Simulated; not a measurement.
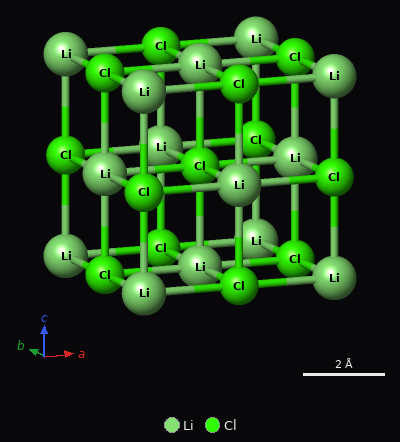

Fig. 1: The input geometry (ball-and-stick view of the cell 4 times as large as that of the calculation, set on its symmetry axes, seen slightly off an axis). An atom can appear more than once, as a periodic image. Near neighbours in the periodic cell (some may lie outside the picture): Li has 6 Cl at 2.56 Å; Cl has 6 Li at 2.56 Å.

## Single-point calculation of LiCl

LiCl (Fm-3m, 2 atoms in the cell), computed with DFT, PBEsol, plane waves, PAW, no spin polarisation.

The structure derives from an entry of the Crystallography Open Database. The geometry comes from this level: r2SCAN. It belongs to a series of runs on one base structure; here: scf.occupations = tetrahedron.

**Output**
```
Warning: output.forces, output.stress, relax.cell or npt_langevin: where a Kohn–Sham band that disperses or a degenerate level is filled in part under the method tetrahedron, the forces or the stress that this run publishes need not agree with its energy (scf.occupations.method in the input reference, under Limitations); prefer a smearing scheme for the forces or the stress
scf.n_extra_bands = 4 over 5 filled bands (N_el = 10.0): the run solves 9 bands
Engine: dft, aarch64-unknown-linux-gnu
Pseudopotentials: kind: paw
Pseudopotential: Li, paw, valence charge 3, recommended cutoff 420 eV (normal), Li.paw
Pseudopotential: Cl, paw, valence charge 7, recommended cutoff 420 eV (normal), Cl.paw
Functional definition: PBEsol
  exchange = pbesol_x
  correlation = pbesol_c
Crystal: 2 atoms, lattice volume = 33.398 Å³
Basis set: ecut = 420 eV, 645 PW (Γ), exchange–correlation on 50×50×50 points (8 copies of the dense FFT grid, shifted against one another)
Bands: 9, of which v1, the nominal top of the filled ones, is band 5 counted from 1 (4 counted from 0)
Symmetry: 48 space group operations
Space group: Fm-3m (ITA 225), of the structure as read, at distance tolerance 3.2e-5 Å
k-points: 16 of 216
Non-local potential: Li, projectors of the file, l = 0: 3, l = 1: 2, l = 2: 1
Non-local potential: Cl, projectors of the file, l = 0: 2, l = 1: 2, l = 2: 2
PAW form: soft (Blöchl's): semilocal exchange-correlation on the pseudo side does not see the compensation charge
PAW frozen core: Cl, regenerated for the run's functional, and the local potential with it (the file was generated under x = pbe(κ = 0.804, μ = 0.2195149727645171), c = pbe(β = 0.06672455060314922))
PAW one-centre angular grid: Li, 110 points (default); XC on 64 Gauss nodes
PAW one-centre angular grid: Cl, 110 points (default); XC on 64 Gauss nodes
Initial density: superposition of atomic densities (neutral atoms: chi_scale 0, normalization atom), corrected by the library's trained network
Initial wavefunctions: pseudopotential atomic-orbital guess
Functional: x = pbesol(κ = 0.804, μ = 0.12345679012345678), c = pbesol(β = 0.046)
SCF iter   1: F=—  HF=-1267.481086 eV  |F-HF|=—  |Δ(HF+E_count)|=         —  Δρ=3.98e-3  dr2=7.14e-3  ethr=1.77e-3  ⟨swp⟩=7.2  Hψ=1023  notcnv=0
preconditioner: auto → none  [insulator: Δε(μ)=6.145 eV  Ē_g=14.003 eV  n_scr=8 (ndim 8)  ℏωp=18.2 eV  f_vac=0.000  ε∞_Penn≈2.7]
SCF iter   2: F=—  HF=-1267.478542 eV  |F-HF|=—  |Δ(HF+E_count)|=   2.54e-3  Δρ=1.17e-3  dr2=2.17e-4  ethr=7.14e-5  ⟨swp⟩=2.7  Hψ=392  notcnv=0
SCF iter   3: F=—  HF=-1267.478473 eV  |F-HF|=—  |Δ(HF+E_count)|=   6.87e-5  Δρ=4.42e-4  dr2=3.93e-5  ethr=2.17e-6  ⟨swp⟩=2.0  Hψ=288  notcnv=0
SCF iter   4: F=—  HF=-1267.478455 eV  |F-HF|=—  |Δ(HF+E_count)|=   1.80e-5  Δρ=4.35e-5  dr2=3.71e-7  ethr=3.93e-7  ⟨swp⟩=2.0  Hψ=288  notcnv=0
SCF iter   5: F=-1267.478455 eV  HF=-1267.478455 eV  |F-HF|=1.65e-9  |Δ(HF+E_count)|=   2.63e-7  Δρ=2.69e-6  dr2=9.12e-10  ethr=1.00e-9  ⟨swp⟩=4.0  Hψ=418  notcnv=0
SCF 1 converged in 5 iterations: F = -1267.478455 eV  dr2 = 9.12e-10
  greatest PAW one-centre occupation: 0.999 electrons in one spin orbital (limit 2), on the Li atom at site 0 (counted from 0), in its partial waves of l = 0
```

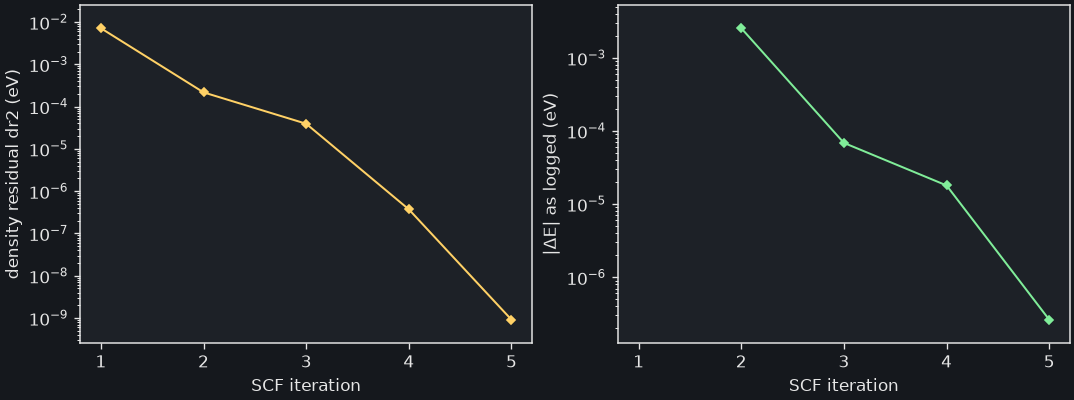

Fig. 2: Convergence of the self-consistent field: density residual dr2 and size of the energy change against the SCF iteration. The residual falls at every step.

```
SCF converged after 5 iterations
Stability not checked: this state was not tested for a lower state beside it, because cold or Methfessel-Paxton smearing, or corrected tetrahedra, fill the levels in a way that the test cannot read (fill_not_monotonic; see scf.lower_state_search)
Free energy (F): -1267.478455 eV
Harris-Foulkes:  -1267.478455 eV  (|F-HF|=1.65e-9)
Internal energy: -1267.478455 eV  (E = F + TS)
E sigma→0 (E₀):  -1267.478455 eV
Fermi energy:    1.742991 eV
--- Per-component energies (eV) ---
  E_band       = -101.802385
  E_kinetic    = 183.175098
  E_local      = -322.063288  (includes V_loc(G=0)·N_el)
  E_nonlocal   = -4.212062
  E_hartree    = 93.158958
  E_xc         = -117.119329
  E_vxc        = -135.866553  (∫ρ·V_xc dr)
  E_paw        = -661.510392  (= ΣΔE_a)
  E_vpaw       = -9.153671  (= ΣTr[D̂ρ^β])
  E_aug_tail   = 0.000091  (compensation charges beyond the density's cutoff)
  E_ewald      = -438.985964
  E_core_change = 0.078432  (= ΣΔE_core)
  E_smearing   = -0.000000  (= −TS)
  E_closure    = 0.000000  (closes the sum)
  Σ components = -1267.478455   (vs F -1267.478455, Δ=0.00e0)
--- Forces (eV/Å), atoms counted from 1 ---
  atom   1  Li    -0.00000000    -0.00000000     0.00000000
  atom   2  Cl     0.00000000    -0.00000000    -0.00000000
  max |Σ_I F_I| component: 5.57e-30 eV/Å
--- Stress (GPa, compression-positive) ---
       -0.924929      -0.000000       0.000000
       -0.000000      -0.924929       0.000000
        0.000000       0.000000      -0.924929
  P = ⅓ Tr σ = -0.9249 GPa (-9.249 kbar)
--- Band table (eV; the first three rows and the last of 16) ---
  k-point 0: bands = ["-41.0751", "-11.6860", "1.7430", "1.7430", "1.7430", "7.9280", "13.3994", "13.3994", "13.3994"]
  k-point 1: bands = ["-41.0743", "-11.5505", "0.8473", "1.6708", "1.6708", "8.6245", "12.4298", "13.0409", "13.0409"]
  k-point 2: bands = ["-41.0727", "-11.2547", "-0.5606", "1.5382", "1.5382", "8.6166", "11.6068", "11.6068", "13.3364"]
  k-point 15: bands = ["-41.0710", "-10.8412", "-0.8851", "0.0227", "0.6323", "10.3341", "10.9140", "12.9572", "13.0306"]
```

The run was set up as follows.

**Input file**
```yaml
crystal:
  lattice:
    - [0.0, 2.5560252063, 2.5560252063]
    - [2.5560252063, 0.0, 2.5560252063]
    - [2.5560252063, 2.5560252063, 0.0]
  atoms:
    - { symbol: Li, position: [0.0, 0.0, 0.0] }
    - { symbol: Cl, position: [0.5, 0.5, 0.5] }
kpoints:
  mp_grid: { grid: [6, 6, 6] }
hamiltonian:
  xc: pbesol
scf:
  occupations: { method: tetrahedron }
  n_extra_bands: 4
output:
  forces: true
  stress: true
  eigenvalues: true
```

Command:
```bash
dft run input.yaml --threads 4 --pin off --max-ram 3686MiB --backend cpu --events-out ev --progress --plain --runs-dir out
```

**Results in brief**

```json
{"quantity": "outcome", "value": "converged"}
{"quantity": "space group (tolerance 0.01 Å)", "value": "Fm-3m (225)"}
{"quantity": "electrons treated", "value": "10"}
{"quantity": "free energy", "value": "−1267.4785 eV"}
{"quantity": "Fermi energy", "value": "1.743 eV"}
{"quantity": "gap on the k-point mesh", "value": "6.19 eV"}
{"quantity": "pressure", "value": "−0.92 GPa"}
{"quantity": "largest force (length of the vector)", "value": "under 0.001 eV/Å"}
{"quantity": "hardware", "value": "4 threads of Arm Neoverse V1, 112 GiB of memory available, shared host"}
{"quantity": "peak memory", "value": "0.25 GiB"}
```

Settings chosen away from the usual ones: scf.occupations = tetrahedron.

The run behind this (2 atoms in its input) needed 0.34 s of wall time on 4 threads of Arm Neoverse V1. The machine was shared, and the program was a development build.
